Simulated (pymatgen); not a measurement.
# ScIn₃ seen with X-rays and with neutrons

ScIn₃ in the cubic space group Pm3̄m, with a = 4.460 Å. The two patterns below are simulations from the same structure, for Cu Kα radiation (1.5418 Å) and neutrons of 1.5402 Å (without magnetic scattering). The axis Q = 4π sin θ/λ doesn’t depend on the wavelength, so lines of the same planes stand at the same place.

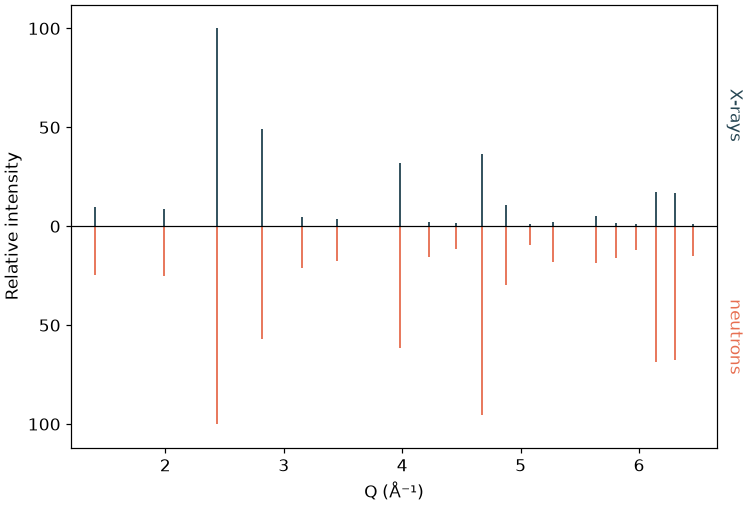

(111), at d = 2.575 Å, is the strongest line with both in the range shown. (311) goes from 37 % with X-rays to 95 % with neutrons. X-rays scatter from electrons, so In with 49 of them outweighs Sc with 21, and the atoms' scattering falls off towards high Q. Neutrons scatter from nuclei, without such a fall-off, and with scattering lengths that have nothing to do with the number of electrons: 4.1 fm for In and 12.3 fm for Sc. Both patterns are scaled to their strongest line in the range shown; lines under about 0.5 % are missing.

Wall times of the underlying runs (pymatgen, ScIn3), all on 1 thread of Arm Neoverse V2, shared host:

| run | wall time |
| --- | --- |
| X-ray powder pattern | 1.4 s |
| neutron powder pattern | 1.4 s |
